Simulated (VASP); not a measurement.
# Sb on the Te site in Ge2Sb2Te5, part 7 of 9

Wanted: what Sb on the Te site costs in Ge2Sb2Te5 and how the lattice relaxes round it. The start is a computed cell from the Materials Project.

VASP 6.6.1, plane waves and PAW; the level of theory is named at each step.

So far. Step 7 (The defect cell, spin collinear, charge 0): Levels at the Fermi energy are partly filled: the carrier is shared among close levels or spread over a band.

## Step 8: The defect cell, charge 1

This step: r2SCAN; plane waves and PAW (Sb, Te, Ge) (VASP 6.6.1).

This cell carries charge +1, set by NELECT and balanced by a uniform background.

Contents of INCAR:

```
SYSTEM = Ge8Sb9Te19
PREC = Normal
ENCUT = 300
EDIFF = 1E-05
NELM = 120
ISMEAR = 0
SIGMA = 0.05
LREAL = Auto
ALGO = Normal
METAGGA = R2SCAN
LASPH = .TRUE.
NELECT = 190
NBANDS = 120
LORBIT = 11
LWAVE = True
LCHARG = .FALSE.
NCORE = 4
IBRION = 2
NSW = 50
ISIF = 2
EDIFFG = -0.03
POTIM = 0.4
MAXMIX = 40
ISYM = 0
```

Contents of POSCAR:

```
Ge8Sb9Te19
1.0
    8.5526839196      0.0000000000      0.0000000000
   -4.2763419598      7.4068415448      0.0000000000
    0.0000000000      0.0000000000     17.4155252126
Sb Te Ge
9 19 8
Direct
    0.3362094300      0.1699944700      0.4075711200
    0.0007422200      0.0011048900      0.3096363100
    0.0000000000      0.5000000000      0.3113282300
    0.5023642200      0.0030762900      0.3084880300
    0.5033724100      0.5049602000      0.3108157100
    0.0000000000      0.0000000000      0.6886717700
    0.0000000000      0.5000000000      0.6886717700
    0.5000000000      0.0000000000      0.6886717700
    0.5000000000      0.5000000000      0.6886717700
    0.3333333300      0.6666666700      0.4070019100
    0.8333333300      0.1666666700      0.4070019100
    0.8333333300      0.6666666700      0.4070019100
    0.1666666700      0.3333333300      0.5929980900
    0.1666666700      0.8333333300      0.5929980900
    0.6666666700      0.3333333300      0.5929980900
    0.6666666700      0.8333333300      0.5929980900
    0.1666666700      0.3333333300      0.1941118300
    0.1666666700      0.8333333300      0.1941118300
    0.6666666700      0.3333333300      0.1941118300
    0.6666666700      0.8333333300      0.1941118300
    0.3333333300      0.1666666700      0.8058881700
    0.3333333300      0.6666666700      0.8058881700
    0.8333333300      0.1666666700      0.8058881700
    0.8333333300      0.6666666700      0.8058881700
    0.0000000000      0.0000000000      0.0000000000
    0.0000000000      0.5000000000      0.0000000000
    0.5000000000      0.0000000000      0.0000000000
    0.5000000000      0.5000000000      0.0000000000
    0.3333333300      0.1666666700      0.0995643200
    0.3333333300      0.6666666700      0.0995643200
    0.8333333300      0.1666666700      0.0995643200
    0.8333333300      0.6666666700      0.0995643200
    0.1666666700      0.3333333300      0.9004356800
    0.1666666700      0.8333333300      0.9004356800
    0.6666666700      0.3333333300      0.9004356800
    0.6666666700      0.8333333300      0.9004356800
```

Contents of KPOINTS:

```
Automatic mesh
0
Gamma
2 2 1
0 0 0
```

The projector-augmented-wave data sets are Sb, Te and Ge (PBE family, release 64).

On the command line:

```bash
$ mpirun -np 4 vasp_std
```

The log of the run:

```text
[... set-up lines as in an earlier step ...]
 entering main loop
       N       E                     dE             d eps       ncg     rms          rms(c)
DAV:   1    -0.538065562044E+01   -0.53807E+01   -0.50651E+04   960   0.847E+02
DAV:   2    -0.785226151482E+03   -0.77985E+03   -0.74642E+03  1128   0.167E+02
DAV:   3    -0.858871780694E+03   -0.73646E+02   -0.71742E+02  1136   0.519E+01
DAV:   4    -0.861289312710E+03   -0.24175E+01   -0.23846E+01  1192   0.982E+00
DAV:   5    -0.861393785529E+03   -0.10447E+00   -0.10421E+00  1304   0.188E+00BRMIX: very serious problems
 the old and the new charge density differ
 old charge density:   191.00000 new  190.00001
    0.194E+01
DAV:   6    -0.832681979019E+03    0.28712E+02   -0.63684E+00  1176   0.777E+00    0.147E+01
DAV:   7    -0.833406731142E+03   -0.72475E+00   -0.31815E+00  1176   0.579E+00    0.597E+00
DAV:   8    -0.833046375358E+03    0.36036E+00   -0.11329E+00  1208   0.447E+00    0.248E+00
DAV:   9    -0.833055362173E+03   -0.89868E-02   -0.32064E-01  1232   0.149E+00    0.183E+00
DAV:  10    -0.833064951046E+03   -0.95889E-02   -0.49490E-02  1160   0.474E-01    0.212E+00
DAV:  11    -0.833067885330E+03   -0.29343E-02   -0.54594E-03  1248   0.167E-01    0.210E+00
DAV:  12    -0.833057089643E+03    0.10796E-01   -0.56520E-02  1080   0.463E-01    0.167E+00
DAV:  13    -0.833057441673E+03   -0.35203E-03   -0.11676E-02  1104   0.217E-01    0.144E+00
DAV:  14    -0.833057008982E+03    0.43269E-03   -0.78454E-04  1144   0.691E-02    0.128E+00
DAV:  15    -0.833057021872E+03   -0.12889E-04   -0.86328E-05  1096   0.202E-02    0.127E+00
DAV:  16    -0.833057021959E+03   -0.87420E-07   -0.20481E-06   616   0.398E-03
   1 F= -.83305702E+03 E0= -.83304929E+03  d E =-.833057E+03
 curvature:   0.00 expect dE= 0.000E+00 dE for cont linesearch  0.000E+00
 trial: gam= 0.00000 g(F)=  0.102E+00 g(S)=  0.000E+00 ort = 0.000E+00 (trialstep = 0.100E+01)
 search vector abs. value=  0.102E+00
 bond charge predicted
       N       E                     dE             d eps       ncg     rms          rms(c)
DAV:   1    -0.833124761552E+03   -0.67740E-01   -0.14472E+00  1040   0.254E+00    0.992E-01
DAV:   2    -0.833136702886E+03   -0.11941E-01   -0.10110E-01  1144   0.687E-01    0.136E+00
DAV:   3    -0.833137936524E+03   -0.12336E-02   -0.10258E-02  1152   0.215E-01    0.103E+00
DAV:   4    -0.833137590867E+03    0.34566E-03   -0.95557E-04  1224   0.717E-02    0.533E-01
DAV:   5    -0.833137309424E+03    0.28144E-03   -0.15527E-03  1264   0.913E-02    0.381E-01
DAV:   6    -0.833137351122E+03   -0.41698E-04   -0.62625E-04  1168   0.478E-02    0.471E-01
DAV:   7    -0.833137339597E+03    0.11525E-04   -0.47030E-05  1024   0.151E-02    0.385E-01
DAV:   8    -0.833137323827E+03    0.15770E-04   -0.56329E-05  1048   0.174E-02    0.177E-01
DAV:   9    -0.833137334778E+03   -0.10951E-04   -0.10410E-04  1152   0.212E-02    0.147E-01
DAV:  10    -0.833137339953E+03   -0.51753E-05   -0.27860E-05   680   0.107E-02
   2 F= -.83313734E+03 E0= -.83312989E+03  d E =-.803180E-01
[... from here on, the cycles between the ionic steps are left out ...]
   3 F= -.83319966E+03 E0= -.83319086E+03  d E =-.142637E+00
   4 F= -.83320185E+03 E0= -.83319250E+03  d E =-.144823E+00
   5 F= -.83323133E+03 E0= -.83322174E+03  d E =-.294835E-01
   6 F= -.83325620E+03 E0= -.83324621E+03  d E =-.543551E-01
   7 F= -.83325002E+03 E0= -.83323866E+03  d E =-.481766E-01
   8 F= -.83326253E+03 E0= -.83325192E+03  d E =-.606892E-01
   9 F= -.83327755E+03 E0= -.83326714E+03  d E =-.150163E-01
  10 F= -.83328556E+03 E0= -.83327566E+03  d E =-.230287E-01
  11 F= -.83328610E+03 E0= -.83327637E+03  d E =-.235629E-01
  12 F= -.83329734E+03 E0= -.83328822E+03  d E =-.112466E-01
  13 F= -.83330533E+03 E0= -.83329709E+03  d E =-.192345E-01
  14 F= -.83330600E+03 E0= -.83329952E+03  d E =-.199017E-01
  15 F= -.83330881E+03 E0= -.83330128E+03  d E =-.227156E-01
  16 F= -.83331685E+03 E0= -.83330951E+03  d E =-.804105E-02
  17 F= -.83333178E+03 E0= -.83332508E+03  d E =-.229705E-01
  18 F= -.83331835E+03 E0= -.83331292E+03  d E =-.953388E-02
  19 F= -.83333390E+03 E0= -.83332760E+03  d E =-.250842E-01
  20 F= -.83334386E+03 E0= -.83333736E+03  d E =-.996667E-02
  21 F= -.83335298E+03 E0= -.83334614E+03  d E =-.190785E-01
  22 F= -.83334700E+03 E0= -.83333946E+03  d E =-.131070E-01
  23 F= -.83335479E+03 E0= -.83334773E+03  d E =-.208943E-01
  24 F= -.83336617E+03 E0= -.83335892E+03  d E =-.113812E-01
  25 F= -.83338841E+03 E0= -.83338076E+03  d E =-.336223E-01
  26 F= -.83336969E+03 E0= -.83336196E+03  d E =-.149018E-01
  27 F= -.83339277E+03 E0= -.83338487E+03  d E =-.379832E-01
  28 F= -.83340582E+03 E0= -.83339798E+03  d E =-.130484E-01
  29 F= -.83341890E+03 E0= -.83341136E+03  d E =-.261241E-01
  30 F= -.83341990E+03 E0= -.83341225E+03  d E =-.271238E-01
  31 F= -.83342746E+03 E0= -.83341970E+03  d E =-.756523E-02
  32 F= -.83343424E+03 E0= -.83342628E+03  d E =-.143449E-01
  33 F= -.83343845E+03 E0= -.83343046E+03  d E =-.421164E-02
  34 F= -.83344024E+03 E0= -.83343218E+03  d E =-.599334E-02
  35 F= -.83344226E+03 E0= -.83343444E+03  d E =-.201912E-02
  36 F= -.83344230E+03 E0= -.83343454E+03  d E =-.206668E-02
 curvature:  -3.09 expect dE=-0.122E-02 dE for cont linesearch -0.444E-05
 trial: gam= 0.25443 g(F)=  0.395E-03 g(S)=  0.000E+00 ort =-0.555E-04 (trialstep = 0.313E+01)
 search vector abs. value=  0.505E-03
 bond charge predicted
       N       E                     dE             d eps       ncg     rms          rms(c)
DAV:   1    -0.833442464481E+03   -0.16476E-03   -0.65517E-02  1008   0.543E-01    0.135E-01
DAV:   2    -0.833443078725E+03   -0.61424E-03   -0.46571E-03  1160   0.136E-01    0.561E-02
DAV:   3    -0.833443091578E+03   -0.12853E-04   -0.20113E-04  1136   0.338E-02    0.350E-02
DAV:   4    -0.833443091766E+03   -0.18775E-06   -0.21771E-05   712   0.112E-02
  37 F= -.83344309E+03 E0= -.83343543E+03  d E =-.788680E-03
 trial-energy change:   -0.000789  1 .order   -0.000833   -0.001192   -0.000475
 step:   5.2019(harm=  5.2019)  dis= 0.00805  next Energy=  -833.443293 (dE=-0.990E-03)
 reached required accuracy - stopping structural energy minimisation
 writing wavefunctions
```

Run time: 25 min. Hardware: 4 MPI ranks of AMD EPYC 9R45, shared host; peak memory 0.77 GiB.

OUTCAR, selected parts (step 8):

```text
NELECT = 190

 ion  position               nearest neighbor table
   1  0.336  0.170  0.408-   5 3.00   4 3.01   2 3.01
   2  0.001  0.001  0.310-  11 2.99  12 3.00   1 3.01  17 3.18  18 3.19  20 3.19
   3  0.000  0.500  0.311-  11 2.98  10 2.98  12 2.98  18 3.20  19 3.20  17 3.20
   4  0.502  0.003  0.308-  11 2.99   1 3.01  10 3.03  19 3.15  20 3.18  18 3.19
   5  0.503  0.505  0.311-  12 2.96  10 2.97   1 3.00  20 3.17  19 3.21  17 3.22
   6  0.000  0.000  0.689-  13 2.98  16 2.98  14 2.98  24 3.20  21 3.20  23 3.20
   7  0.000  0.500  0.689-  14 2.98  15 2.98  13 2.98  23 3.20  22 3.20  24 3.20
   8  0.500  0.000  0.689-  15 2.98  14 2.98  16 2.98  22 3.20  23 3.20  21 3.20
   9  0.500  0.500  0.689-  16 2.98  13 2.98  15 2.98  21 3.20  24 3.20  22 3.20
  10  0.333  0.667  0.407-   5 2.97   3 2.98   4 3.03
  11  0.833  0.167  0.407-   3 2.98   4 2.99   2 2.99
  12  0.833  0.667  0.407-   5 2.96   3 2.98   2 3.00
  13  0.167  0.333  0.593-   6 2.98   9 2.98   7 2.98
  14  0.167  0.833  0.593-   7 2.98   8 2.98   6 2.98
  15  0.667  0.333  0.593-   8 2.98   7 2.98   9 2.98
  16  0.667  0.833  0.593-   9 2.98   6 2.98   8 2.98
  17  0.167  0.333  0.194-  29 2.97  30 2.97  31 2.97   2 3.18   3 3.20   5 3.22
  18  0.167  0.833  0.194-  30 2.97  29 2.97  32 2.97   4 3.19   2 3.19   3 3.20
  19  0.667  0.333  0.194-  31 2.97  32 2.97  29 2.97   4 3.15   3 3.20   5 3.21
  20  0.667  0.833  0.194-  32 2.97  31 2.97  30 2.97   5 3.17   4 3.18   2 3.19
  21  0.333  0.167  0.806-  33 2.97  34 2.97  35 2.97   9 3.20   6 3.20   8 3.20
  22  0.333  0.667  0.806-  34 2.97  33 2.97  36 2.97   8 3.20   7 3.20   9 3.20
  23  0.833  0.167  0.806-  35 2.97  36 2.97  33 2.97   7 3.20   8 3.20   6 3.20
  24  0.833  0.667  0.806-  36 2.97  35 2.97  34 2.97   6 3.20   9 3.20   7 3.20
  25  0.000  0.000  0.000-  32 3.02  33 3.02  29 3.02  36 3.02  34 3.02  31 3.02
[...]
35  0.667  0.333  0.900-  23 2.97  24 2.97  21 2.97  27 3.02  26 3.02  28 3.02
  36  0.667  0.833  0.900-  24 2.97  23 2.97  22 2.97  28 3.02  25 3.02  27 3.02

 E-fermi :   5.4083

 k-point     1 :       0.0000    0.0000    0.0000
  band No.  band energies     occupation
    ...
     91       4.8374      2.00000
     92       4.9552      2.00000
     93       5.0367      2.00000
     94       5.0411      2.00000
     95       5.0886      2.00000
     96       5.8394      0.00000
     97       6.3932      0.00000
     98       6.3963      0.00000
     99       6.4616      0.00000
    100       6.5755      0.00000
    ...

  Total      -14.2579097    -14.3767043    -10.0864572     -0.0317118      0.0045875     -0.0221848
  in kB      -20.7059133    -20.8784315    -14.6479611     -0.0460532      0.0066621     -0.0322176
  external PRESSURE =     -18.7441020 kB  Pullay stress =       0.0000000 kB

 POSITION                                       TOTAL-FORCE (eV/Angst)
 -----------------------------------------------------------------------------------
      2.13828      1.23718      7.31548         0.004613     -0.009107      0.009394
      0.03557      0.02589      5.65799         0.007403      0.016613     -0.002631
     -2.13782      3.70812      5.30272        -0.000987     -0.004655      0.027518
      4.24273      0.02314      5.66023        -0.012914      0.014092     -0.002880
      2.13919      3.66660      5.66194        -0.006309     -0.012164      0.002108
      0.00243      0.00292     12.03235         0.009441     -0.003489     -0.005538
     -2.13809      3.70409     11.66867         0.001021      0.006400     -0.006143
      4.27288      0.00350     12.03191        -0.005917     -0.007082     -0.000247
      2.13835      3.70015     12.03362        -0.002538      0.001623     -0.000138
     -0.02770      4.92561      7.16186         0.004502      0.002101      0.002195
      6.41521      1.26731      7.16182         0.002057     -0.004834      0.000366
      4.30464      4.92619      7.16021        -0.005552      0.011747      0.003503
      0.04866      2.43927     10.21388         0.002491      0.000480     -0.008783
     -2.13834      6.23335     10.21416        -0.001047     -0.002746      0.001122
      4.22835      2.43901     10.21408        -0.004898      0.000265     -0.011404
      2.13574      6.16761     10.29744         0.003245     -0.000560      0.002598
     -0.00723      2.48087      3.37757        -0.003204     -0.002008     -0.009822
     -2.13690      6.16237      3.37715         0.012118      0.006824     -0.010390
      4.28489      2.48079      3.37791        -0.000588      0.000892     -0.008870
      2.14182      6.17979      3.32531        -0.004943      0.003447      0.000790
      2.13718      1.23156     13.96668         0.002029     -0.001374     -0.003551
     -0.01030      4.93168     13.93670         0.000298     -0.000624     -0.006737
      6.41456      1.24709     13.93721         0.000051      0.004271     -0.009419
      4.28711      4.93186     13.93649         0.000486     -0.002407     -0.004385
[...]
-----------------------------------------------------------------------------------
    total drift:                                0.004642     -0.041680     -0.005674

  FREE ENERGIE OF THE ION-ELECTRON SYSTEM (eV)
  ---------------------------------------------------
  free  energy   TOTEN  =      -833.4430917659 eV

  energy  without entropy=     -833.4277650589  energy(sigma->0) =     -833.43542841

[... 6 parts as in an earlier step ...]

[... 6 further parts left out ...]
```

The steps of the relaxation (22 of 37):

| step | energy less that of the first step (eV) | largest force (eV/Å) |
| --- | --- | --- |
| 1 | 0.0000 | 0.6969 |
| 3 | -0.1426 | 0.3573 |
| 4 | -0.1448 | 0.4717 |
| 6 | -0.1992 | 0.1727 |
| 8 | -0.2055 | 0.2444 |
| 10 | -0.2285 | 0.1408 |
| 11 | -0.2291 | 0.1641 |
| 13 | -0.2483 | 0.1270 |
| 15 | -0.2518 | 0.1463 |
| 16 | -0.2598 | 0.1344 |
| 18 | -0.2613 | 0.2296 |
| 20 | -0.2868 | 0.1584 |
| 22 | -0.2900 | 0.1831 |
| 23 | -0.2978 | 0.1296 |
| 25 | -0.3314 | 0.1325 |
| 27 | -0.3358 | 0.1977 |
| 28 | -0.3488 | 0.1544 |
| 30 | -0.3629 | 0.1234 |
| 32 | -0.3772 | 0.0697 |
| 34 | -0.3832 | 0.0740 |
| 35 | -0.3852 | 0.0339 |
| 37 | -0.3861 | 0.0279 |

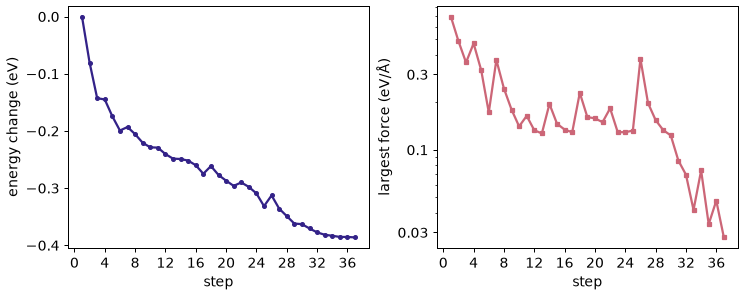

Energy and largest force along the relaxation.

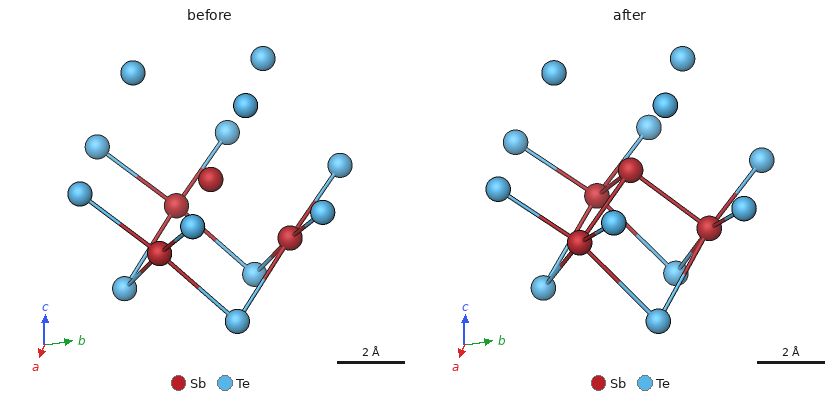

Before and after: the atoms that start within 5 Å of the centre. Ge36, which moves most, is ringed if it is among them. Bonds to atoms that aren't drawn are left out.

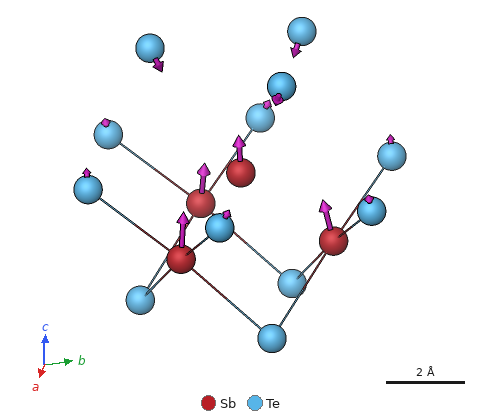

Displacements in the relaxation near the centre, exaggerated; the longest in the cell stands for 0.39 Å. Bonds to atoms that aren't drawn are left out.

The atoms that moved most (Å):

| atom | dx | dy | dz | length |
| --- | --- | --- | --- | --- |
| Ge36 | 0.001 | 0.001 | -0.393 | 0.393 |
| Sb7 | 0.000 | 0.001 | -0.325 | 0.325 |
| Ge29 | 0.000 | 0.004 | -0.309 | 0.309 |
| Sb4 | -0.041 | 0.000 | 0.288 | 0.291 |
| Sb2 | 0.034 | 0.018 | 0.266 | 0.268 |
| Sb5 | -0.007 | -0.074 | 0.249 | 0.260 |
| Sb1 | -0.010 | -0.022 | 0.217 | 0.219 |
| Ge31 | 0.000 | 0.003 | 0.192 | 0.192 |

Final coordinates:

```cif
data_structure
_symmetry_space_group_name_H-M 'P 1'
_symmetry_Int_Tables_number 1
_cell_length_a 8.5527
_cell_length_b 8.5527
_cell_length_c 17.4155
_cell_angle_alpha 90.000
_cell_angle_beta 90.000
_cell_angle_gamma 120.000
_cell_volume 1103.25
loop_
_atom_site_label
_atom_site_type_symbol
_atom_site_fract_x
_atom_site_fract_y
_atom_site_fract_z
_atom_site_occupancy
Sb1 Sb 0.33353 0.16703 0.42005 1
Sb2 Sb 0.00591 0.00350 0.32488 1
Sb3 Sb 0.00036 0.50063 0.30448 1
Sb4 Sb 0.49763 0.00312 0.32501 1
Sb5 Sb 0.49763 0.49503 0.32511 1
Sb6 Sb 0.00048 0.00039 0.69090 1
Sb7 Sb 0.00005 0.50009 0.67002 1
Sb8 Sb 0.49983 0.00047 0.69087 1
Sb9 Sb 0.49980 0.49956 0.69097 1
Te10 Te 0.32926 0.66501 0.41123 1
Te11 Te 0.83563 0.17110 0.41123 1
Te12 Te 0.83585 0.66509 0.41114 1
Te13 Te 0.17035 0.32933 0.58648 1
Te14 Te 0.17076 0.84157 0.58650 1
Te15 Te 0.65903 0.32929 0.58649 1
Te16 Te 0.66606 0.83269 0.59128 1
Te17 Te 0.16663 0.33494 0.19394 1
Te18 Te 0.16614 0.83198 0.19392 1
Te19 Te 0.66846 0.33493 0.19396 1
Te20 Te 0.66759 0.83434 0.19094 1
Te21 Te 0.33302 0.16627 0.80197 1
Te22 Te 0.33171 0.66583 0.80025 1
Te23 Te 0.83419 0.16837 0.80027 1
Te24 Te 0.83419 0.66585 0.80023 1
Te25 Te 0.00571 0.00295 0.99581 1
Te26 Te 0.00039 0.49953 0.99185 1
Te27 Te 0.49740 0.00297 0.99582 1
Te28 Te 0.49738 0.49458 0.99578 1
Ge29 Ge 0.33364 0.16718 0.08180 1
Ge30 Ge 0.33556 0.66834 0.11036 1
Ge31 Ge 0.83351 0.16703 0.11059 1
Ge32 Ge 0.83323 0.66823 0.11034 1
Ge33 Ge 0.16745 0.33329 0.90757 1
Ge34 Ge 0.16770 0.83506 0.90792 1
Ge35 Ge 0.66647 0.33339 0.90766 1
Ge36 Ge 0.66682 0.83351 0.87788 1
```

Numbers from this step:

| Property | Result |
| --- | --- |
| electronic cycles | 213 |
| electrons | 190 |
| free energy (TOTEN) | -833.4431 eV |
| energy at zero smearing | -833.4354 eV |
| Fermi energy | 5.408 eV |

The run ended after 37 ionic steps, 0.386 eV below its first step, once the forces on the free atoms met EDIFFG = -0.03.

The 3 first neighbours (Sb) lie 2.98 Å from the site in the perfect crystal and 2.94 Å on average after the relaxation (-1.3 %).

(Continued in part 8 of 9.)

[Lines on the potential files, build, host, timing and source positions are cut from VASP's logs without a mark.]

[Logs are printed without paths, hosts, clocks, repeated set-up lines and the standing remarks that a program may print on its own settings, such as how far it seeks lower states.]

[Hosts, paths, dates, database ids (printed as entryN), source tags and the programs' standing remarks are cut or masked in the printed files.]

[Runs that stopped without an error message from VASP are left out.]

[In band tables of VASP the shares of atoms and orbitals are scaled to a sum of 1 inside the atoms' spheres.]
